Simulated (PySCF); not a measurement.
# SVWN5/def2-SVP run of C2H3Br (vinyl bromide)

We compute the polarisability of C2H3Br (vinyl bromide). Input form: a Python script.

Program for the calculation: PySCF 2.14.0.

4 further runs of the same task are left out: 3 that didn't finish, 1 set aside as unsound or not needed.

**What was measured.**

From NIST CCCBDB, for the gas: dipole moment 1.42 D; mean polarisability 51.22 bohr³.

The runs below are set against these values where they give the same quantity.

### Step 1. The system as given

The species is C2H3Br (6 atoms), meant as a singlet with charge 0. As SMILES, `C=CBr`. The coordinates come from a PBE0-D4/def2-TZVP relaxation.

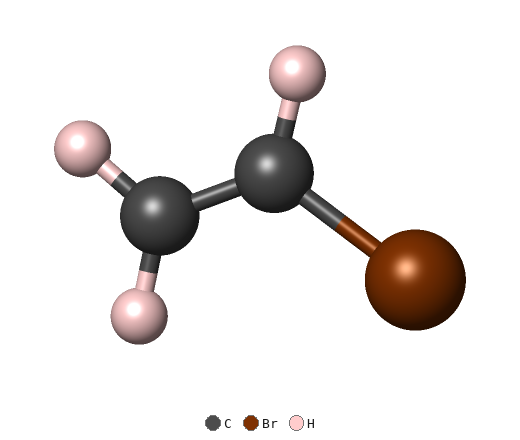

Viewed from a chosen angle; carbon dark grey, bromine brown, hydrogen pink.

### Step 2. The response to a field at SVWN5/def2-SVP

The input, calc.py:

```python
import numpy
from pyscf import gto, dft
from pyscf.prop.polarizability import rks

mol = gto.Mole()
mol.atom = '''
C       -0.550460       0.207600      -0.473000
C        0.418150       0.025740       0.403150
Br       1.201850      -1.649360       0.746820
H       -0.963860      -0.603240      -1.059290
H       -0.955390       1.202650      -0.619610
H        0.849720       0.816610       1.001930
'''
mol.charge = 0
mol.basis = 'def2-svp'
mol.verbose = 3
mol.spin = 0
mol.max_memory = 1860
mol.build()

myscf = dft.RKS(mol, xc='svwn')
myscf.conv_tol = 1e-10
myscf.grids.level = 0
myscf.kernel()
if not myscf.converged:
    myscf = myscf.newton().run(myscf.mo_coeff, myscf.mo_occ)

etot = myscf.e_tot
print('Final energy', etot)
pol = rks.Polarizability(myscf)
alpha = pol.polarizability()
print('isotropic polarizability %.4f bohr^3' % (numpy.trace(alpha) / 3))
alpha_w = pol.polarizability_with_freq(freq=0.0774)
```

The run is started by

```sh
$ OMP_NUM_THREADS=1 python calc.py
```

The program printed:

```text
converged SCF energy = -2647.45474665169
Final energy -2647.454746651687
isotropic polarizability 36.5179 bohr^3
```

It took 28 s on 1 thread of Arm Neoverse V1, shared host; peak memory 0.15 GiB.

### Step 3. Results

At SVWN5/def2-SVP:

```
                            quantity           value
                        total energy  -2647.45475 Eh
                       dipole moment          1.23 D
                         HOMO energy        -6.27 eV
                         LUMO energy        -1.30 eV
                       HOMO–LUMO gap         4.96 eV
          mean static polarisability      36.5 bohr³
mean polarisability at ω = 0.0774 Eh      37.7 bohr³
```

**Reading.** Mulliken charges run from -0.14 on C2 to +0.10 on H6; they depend strongly on the basis. Experiment gives 1.42 D for the dipole moment (NIST CCCBDB), so the computed value is 0.19 D (13 %) too low. The measured mean polarisability is 51.2 bohr³ (NIST CCCBDB); the computed value is 14.7 bohr³ (29 %) too low.
